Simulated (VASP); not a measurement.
# Density of states of Ir

Iridium (Ir), cubic, space group Fm3̄m (No. 225); a = 3.834 Å. Calculated in VASP with the PBEsol functional (15 × 15 × 15 k-points). The cell was relaxed with PBEsol. Zero is the Fermi level.

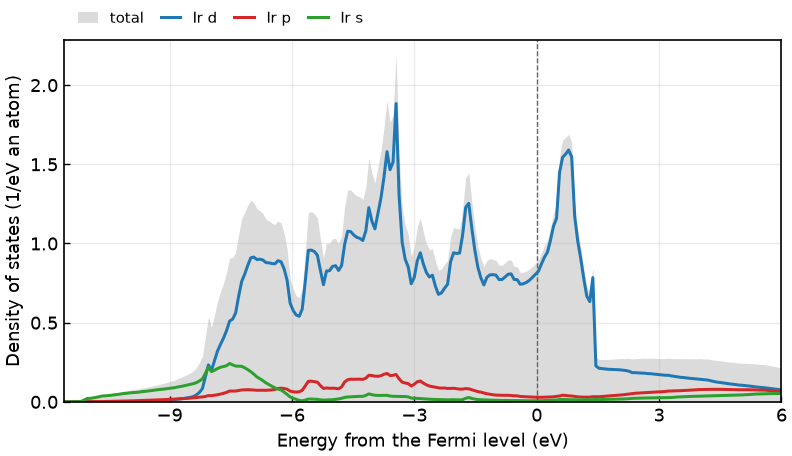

The density of states at the Fermi level is 0.88 per eV and atom; within 0.3 eV of it the states are almost all Ir d. From about −11.1 eV up to zero the filled states follow one another without a break and hold 9 electrons an atom; taken together they are mostly Ir d (about 80 %). Shares are parts of the total, and like the curves by orbital they count only what lies inside spheres round the atoms. Spin–orbit coupling is left out; with Ir in the crystal it would split and shift some of these bands.

Run time: 4.8 s on 2 MPI ranks of Intel Xeon 6975P-C (Granite Rapids), shared host (VASP, SCF and DOS, PBEsol, Ir, 1 atom, k-mesh 15×15×15, cutoff 400 eV).
